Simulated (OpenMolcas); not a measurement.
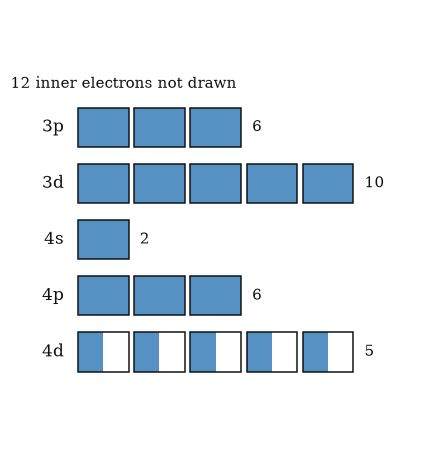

Fig. 1: The outer shells of the leading configuration of the lowest level: a box for each of the 2l + 1 orbitals, shaded by the share of the shell that is filled, with the electron count at the right.

## Run report: Tc²⁺, multiconfigurational calculation

- system: Tc²⁺.
- method: state-averaged SS-CASPT2, IPEA shift 0.25, imaginary shift 0.3 hartree, closed shells 4s 4p correlated, active space 5 electrons in the shell 4d, basis ANO-R3, X2C scalar Hamiltonian, spin-orbit coupling by RASSI with atomic mean-field integrals (OpenMolcas)

**Input file**
```
&GATEWAY
Coord
1

Tc 0.0 0.0 0.0
Basis=ANO-R3
Group=XYZ
NoMove
AngMom=0.0 0.0 0.0
AMFI
&SEWARD
&RASSCF
FileOrb=start.orb
Symmetry=1
Spin=6
nActEl=5 0 0
Inactive=9 9
Ras2=5 0
CIRoot=1 1 1
SDav=1
CIMx=300
Iter=120 100
PrWF=0.3
OrbListing=Nothing
MaxOrb=0
Atom
>>> COPY $Project.JobIph JOB001
&RASSCF
FileOrb=start.orb
Symmetry=1
Spin=4
nActEl=5 0 0
Inactive=9 9
Ras2=5 0
CIRoot=24 24 1
SDav=24
CIMx=300
Iter=120 100
PrWF=0.3
OrbListing=Nothing
MaxOrb=0
Atom
>>> COPY $Project.JobIph JOB002
&RASSCF
FileOrb=start.orb
Symmetry=1
Spin=2
nActEl=5 0 0
Inactive=9 9
Ras2=5 0
CIRoot=75 75 1
SDav=75
CIMx=300
Iter=120 100
PrWF=0.3
OrbListing=Nothing
MaxOrb=0
Atom
>>> COPY $Project.JobIph JOB003
&RASSI
NrOfJobIphs=3 1 24 75
1
1 2 3 4 5 6 7 8 9 10 11 12 13 14 15 16 17 18 19 20 21 22 23 24
1 2 3 4 5 6 7 8 9 10 11 12 13 14 15 16 17 18 19 20 21 22 23 24 25 26 27
28 29 30 31 32 33 34 35 36 37 38 39 40 41 42 43 44 45 46 47 48 49 50 51
52 53 54 55 56 57 58 59 60 61 62 63 64 65 66 67 68 69 70 71 72 73 74 75
IphNames
JOB001
JOB002
JOB003
EJob
SpinOrbit
DIPRint=1.0
SOCoupling=1000.0
Subsets=2
MEES
Property=10
'ANGMOM' 1 'ANGMOM' 2 'ANGMOM' 3 'MLTPL  1' 1 'MLTPL  1' 2 'MLTPL  1' 3
'AMFI' 1 'AMFI' 2 'AMFI' 3 'MLTPL  2' 6
SOProperty=3
'ANGMOM' 1 'ANGMOM' 2 'ANGMOM' 3
>>> COPY JOB001 $Project.JobIph
&CASPT2
Multistate=1 1
Frozen=8 6
IPEA=0.25
Imaginary=0.3
MaxIter=60
WThr=0.0 0.3 0.05
PrWF=0.5
NoMix
>>> COPY JOB002 $Project.JobIph
&CASPT2
Multistate=24 1 2 3 4 5 6 7 8 9 10 11 12 13 14 15 16 17 18 19 20 21 22
23 24
Frozen=8 6
IPEA=0.25
Imaginary=0.3
MaxIter=60
WThr=0.0 0.3 0.05
PrWF=0.5
NoMix
>>> COPY JOB003 $Project.JobIph
&CASPT2
Multistate=75 1 2 3 4 5 6 7 8 9 10 11 12 13 14 15 16 17 18 19 20 21 22
23 24 25 26 27 28 29 30 31 32 33 34 35 36 37 38 39 40 41 42 43 44 45 46
47 48 49 50 51 52 53 54 55 56 57 58 59 60 61 62 63 64 65 66 67 68 69 70
71 72 73 74 75
NoMult
Frozen=8 6
IPEA=0.25
Imaginary=0.3
MaxIter=60
WThr=0.0 0.3 0.05
PrWF=0.5
NoMix
```

The file start.orb holds starting orbitals from an earlier step. A driver script formed the levels outside the program, from RASSI's spin-orbit matrix and the CASPT2 energies (for multi-state variants, the effective Hamiltonian), averaged over the components of each term or state. The log and the time are those of the CASPT2 step.

Hardware: 1 CPU thread, shared host.

**The program's output (extracts)**
```
--- CASPT2 ---
Orbital specifications:
      -----------------------

      Symmetry species                           1   2
                                                ag  au
      Frozen orbitals                            8   6
      Inactive orbitals                          1   3
      Active orbitals                            5   0
      Secondary orbitals                        37  41
      Deleted orbitals                           0   0
      Number of basis functions                 51  50
Type of calculation                        SS-CASPT2
      Fock operator                              state-specific
      IPEA shift                                 0.25
      Real shift                                 0.00
      Imaginary shift                            0.30
      The input orbitals will be transformed to quasi-canonical
Reference energy:       -4282.3681850280
      E2 (Non-variational):      -0.4089908170
      Shift correction:          -0.0014356217
      E2 (Variational):          -0.4104264387
      Total energy:           -4282.7786114668
      Residual norm:              0.0000005099
      Reference weight:           0.93381
      Contributions to the CASPT2 correlation energy
      Active & Virtual Only:         -0.0670636223
      One Inactive Excited:          -0.2078128570
      Two Inactive Excited:          -0.1341143377
::    CASPT2 Root  1     Total energy:  -4282.77861147
--- CASPT2 ---
Orbital specifications:
      -----------------------

      Symmetry species                           1   2
                                                ag  au
      Frozen orbitals                            8   6
      Inactive orbitals                          1   3
      Active orbitals                            5   0
      Secondary orbitals                        37  41
      Deleted orbitals                           0   0
      Number of basis functions                 51  50
Type of calculation                        MS-CASPT2
      Fock operator                              state-specific
      IPEA shift                                 0.25
      Real shift                                 0.00
      Imaginary shift                            0.30
      The input orbitals will be transformed to quasi-canonical
Reference energy:       -4282.2564381773
      E2 (Non-variational):      -0.4283358264
      Shift correction:          -0.0017838143
      E2 (Variational):          -0.4301196408
      Total energy:           -4282.6865578181
      Residual norm:              0.0000002160
      Reference weight:           0.92792
      Contributions to the CASPT2 correlation energy
      Active & Virtual Only:         -0.0801334044
      One Inactive Excited:          -0.2141695913
      Two Inactive Excited:          -0.1340328308
Reference energy:       -4282.2564381773
      E2 (Non-variational):      -0.4282084160
      Shift correction:          -0.0017640017
      E2 (Variational):          -0.4299724178
      Total energy:           -4282.6864105951
      Residual norm:              0.0000002105
      Reference weight:           0.92804
      Contributions to the CASPT2 correlation energy
      Active & Virtual Only:         -0.0801079797
      One Inactive Excited:          -0.2140717779
      Two Inactive Excited:          -0.1340286585
::    CASPT2 Root  1     Total energy:  -4282.68655782
::    CASPT2 Root  2     Total energy:  -4282.68641060
::    CASPT2 Root  3     Total energy:  -4282.68644424
::    CASPT2 Root  4     Total energy:  -4282.68644612
::    CASPT2 Root  5     Total energy:  -4282.68651042
::    CASPT2 Root  6     Total energy:  -4282.68663238
::    CASPT2 Root  7     Total energy:  -4282.68648886
::    CASPT2 Root  8     Total energy:  -4282.68642287
::    CASPT2 Root  9     Total energy:  -4282.68646012
::    CASPT2 Root 10     Total energy:  -4282.67242430
::    CASPT2 Root 11     Total energy:  -4282.67240552
::    CASPT2 Root 12     Total energy:  -4282.67246266
::    CASPT2 Root 13     Total energy:  -4282.66902154
::    CASPT2 Root 14     Total energy:  -4282.66911223
::    CASPT2 Root 15     Total energy:  -4282.66907245
::    CASPT2 Root 16     Total energy:  -4282.66905753
::    CASPT2 Root 17     Total energy:  -4282.66909834
::    CASPT2 Root 18     Total energy:  -4282.62694168
::    CASPT2 Root 19     Total energy:  -4282.62624855
::    CASPT2 Root 20     Total energy:  -4282.62660666
::    CASPT2 Root 21     Total energy:  -4282.62672717
::    CASPT2 Root 22     Total energy:  -4282.62740331
::    CASPT2 Root 23     Total energy:  -4282.62747712
::    CASPT2 Root 24     Total energy:  -4282.62636940
::    MS-CASPT2 Root  1     Total energy:  -4282.68753419
::    MS-CASPT2 Root  2     Total energy:  -4282.68710450
::    MS-CASPT2 Root  3     Total energy:  -4282.68689747
::    MS-CASPT2 Root  4     Total energy:  -4282.68659240
::    MS-CASPT2 Root  5     Total energy:  -4282.68640422
::    MS-CASPT2 Root  6     Total energy:  -4282.68633448
--- CASPT2 ---
Orbital specifications:
      -----------------------

      Symmetry species                           1   2
                                                ag  au
      Frozen orbitals                            8   6
      Inactive orbitals                          1   3
      Active orbitals                            5   0
      Secondary orbitals                        37  41
      Deleted orbitals                           0   0
      Number of basis functions                 51  50
Type of calculation                        SS-CASPT2
      Fock operator                              state-specific
      IPEA shift                                 0.25
      Real shift                                 0.00
      Imaginary shift                            0.30
      The input orbitals will be transformed to quasi-canonical
Reference energy:       -4282.2083470486
      E2 (Non-variational):      -0.4319048441
      Shift correction:          -0.0017023043
      E2 (Variational):          -0.4336071485
      Total energy:           -4282.6419541971
      Residual norm:              0.0000001000
      Reference weight:           0.92771
      Contributions to the CASPT2 correlation energy
      Active & Virtual Only:         -0.0798515468
      One Inactive Excited:          -0.2217742423
      Two Inactive Excited:          -0.1302790550
Reference energy:       -4282.2083470486
      E2 (Non-variational):      -0.4327406748
      Shift correction:          -0.0017496744
      E2 (Variational):          -0.4344903493
      Total energy:           -4282.6428373979
      Residual norm:              0.0000001069
      Reference weight:           0.92714
      Contributions to the CASPT2 correlation energy
      Active & Virtual Only:         -0.0803982663
      One Inactive Excited:          -0.2219991212
      Two Inactive Excited:          -0.1303432873
::    CASPT2 Root  1     Total energy:  -4282.64195420
::    CASPT2 Root  2     Total energy:  -4282.64283740
::    CASPT2 Root  3     Total energy:  -4282.64246890
::    CASPT2 Root  4     Total energy:  -4282.64252952
::    CASPT2 Root  5     Total energy:  -4282.64195680
::    CASPT2 Root  6     Total energy:  -4282.64220420
::    CASPT2 Root  7     Total energy:  -4282.64213422
::    CASPT2 Root  8     Total energy:  -4282.64218794
::    CASPT2 Root  9     Total energy:  -4282.64198237
::    CASPT2 Root 10     Total energy:  -4282.64216142
::    CASPT2 Root 11     Total energy:  -4282.64333631
::    CASPT2 Root 12     Total energy:  -4282.64219517
::    CASPT2 Root 13     Total energy:  -4282.64183307
::    CASPT2 Root 14     Total energy:  -4282.62933384
::    CASPT2 Root 15     Total energy:  -4282.62931016
::    CASPT2 Root 16     Total energy:  -4282.62925712
::    CASPT2 Root 17     Total energy:  -4282.62925408
::    CASPT2 Root 18     Total energy:  -4282.62933494
::    CASPT2 Root 19     Total energy:  -4282.62443766
::    CASPT2 Root 20     Total energy:  -4282.62485158
::    CASPT2 Root 21     Total energy:  -4282.62449767
::    CASPT2 Root 22     Total energy:  -4282.62449162
::    CASPT2 Root 23     Total energy:  -4282.62435284
::    CASPT2 Root 24     Total energy:  -4282.62431731
::    CASPT2 Root 25     Total energy:  -4282.62401298
::    CASPT2 Root 26     Total energy:  -4282.61168868
::    CASPT2 Root 27     Total energy:  -4282.61182454
::    CASPT2 Root 28     Total energy:  -4282.61174012
::    CASPT2 Root 29     Total energy:  -4282.61196407
::    CASPT2 Root 30     Total energy:  -4282.61152629
```

**Spin-orbit levels, grouped by J and assigned**

| Configuration | Level | E (cm⁻¹) | LS purity (%) | Landé g |
| --- | --- | --- | --- | --- |
| 4d⁵ | ⁶S₅/₂ | 0 | 99 | 1.999 |
| 4d⁵ | ⁴G₅/₂ | 20,050 | 97 | 0.581 |
| 4d⁵ | ⁴G₇/₂ | 20,190 | 98 | 0.987 |
| 4d⁵ | ⁴G₁₁/₂ | 20,240 | 99 | 1.272 |
| 4d⁵ | ⁴G₉/₂ | 20,280 | 99 | 1.172 |
| 4d⁵ | ⁴P₅/₂ | 22,180 | 60 | 1.503 |
| 4d⁵ | ⁴P₃/₂ | 22,500 | 63 | 1.534 |
| 4d⁵ | ⁴P₁/₂ | 23,000 | 76 | 2.033 |
| 4d⁵ | ⁴D₇/₂ | 23,990 | 98 | 1.424 |
| 4d⁵ | ⁴D₁/₂ | 24,560 | 76 | 0.633 |
| 4d⁵ | ⁴D₃/₂ | 24,960 | 63 | 1.388 |
| 4d⁵ | ⁴D₅/₂ | 24,970 | 63 | 1.445 |
| 4d⁵ | ²I₁₁/₂ | 29,750 | 95 | 0.931 |
| 4d⁵ | ²I₁₃/₂ | 30,080 | 100 | 1.077 |
| 4d⁵ | ²D₅/₂ | 31,530 | 55 | 1.079 |
| 4d⁵ | ²D₃/₂ | 32,200 | 61 | 0.653 |
| 4d⁵ | ⁴F₉/₂ | 33,080 | 86 | 1.300 |
| 4d⁵ | ⁴F₇/₂ | 33,090 | 72 | 1.198 |
| 4d⁵ | ⁴F₅/₂ | 33,490 | 86 | 1.015 |
| 4d⁵ | ²F₇/₂ | 34,180 | 75 | 1.158 |
| 4d⁵ | ⁴F₃/₂ | 34,310 | 61 | 0.558 |
| 4d⁵ | J = 9/2 (even, mixed) | 35,780 | 47 | 1.039 |
| 4d⁵ | J = 5/2 (even, mixed) | 35,930 | 52 | 0.998 |
| 4d⁵ | ²G₇/₂ | 36,600 | 91 | 0.914 |
| 4d⁵ | ²H₁₁/₂ | 37,260 | 95 | 1.085 |
| 4d⁵ | J = 9/2 (even, mixed) | 37,850 | 52 | 1.015 |
| 4d⁵ | ²F₅/₂ | 38,640 | 89 | 0.874 |
| 4d⁵ | ²F₇/₂ | 38,710 | 93 | 1.146 |
| 4d⁵ | ²S₁/₂ | 42,160 | 99 | 1.999 |
| 4d⁵ | ²D₃/₂ | 47,370 | 99 | 0.801 |
| 4d⁵ | ²D₅/₂ | 47,630 | 97 | 1.194 |
| 4d⁵ | ²G₉/₂ | 52,530 | 100 | 1.111 |
| 4d⁵ | ²G₇/₂ | 52,640 | 99 | 0.890 |
| 4d⁵ | ²P₃/₂ | 62,470 | 98 | 1.321 |
| 4d⁵ | ²P₁/₂ | 62,720 | 99 | 0.672 |
| 4d⁵ | ²D₅/₂ | 68,370 | 100 | 1.200 |
| 4d⁵ | ²D₃/₂ | 68,570 | 97 | 0.812 |

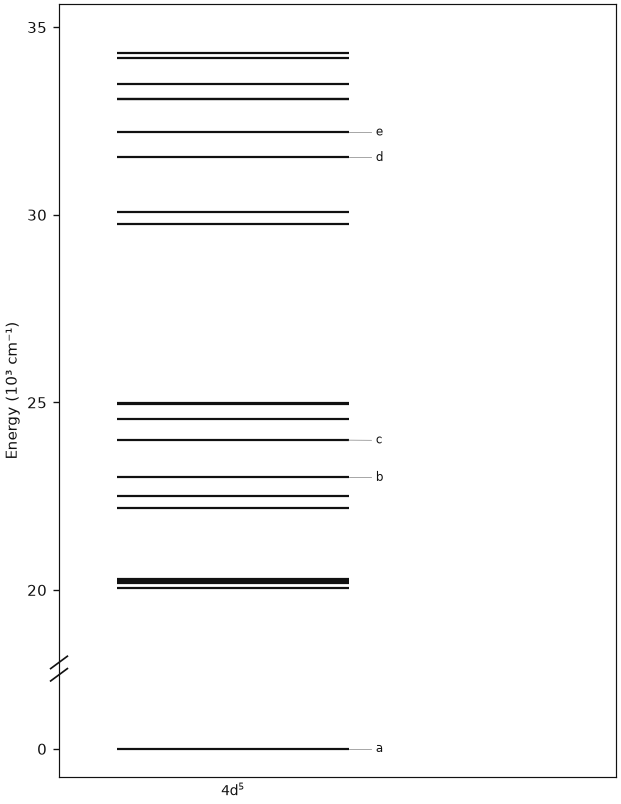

Fig. 2: The lowest computed levels of Tc²⁺, 5 of them lettered. a: 4d⁵ ⁶S₅/₂ at 0; b: 4d⁵ ⁴P₁/₂ at 23,000 cm⁻¹; c: 4d⁵ ⁴D₇/₂ at 24,000 cm⁻¹; d: 4d⁵ ²D₅/₂ at 31,500 cm⁻¹; e: 4d⁵ ²D₃/₂ at 32,200 cm⁻¹.

**Key numbers**

- outcome: converged; degenerate states are split by up to 330 cm⁻¹
- lowest level: 4d⁵ ⁶S₅/₂
- first excited level: 4d⁵ ⁴G₅/₂, 20,045 cm⁻¹
- energy of the lowest spin-free term: −4282.77861 hartree
- energy of the lowest spin-orbit level: −4282.77935 hartree
- CASPT2 correlation energy: −0.4104 hartree
- largest spread among components of a term: 329.9 cm⁻¹
- lowest reference weight: 0.914
- wall time: 75 s

**Notes**

The components of ²I, which symmetry makes degenerate, are split by 330 cm⁻¹ in CASPT2, and those of 8 more by over 50 cm⁻¹. This is an artefact; the levels of such states rest on averages and are uncertain by about as much. The run is of multi-state type; this report uses its single-state energies. Caveats: only configurations of the active space are included.
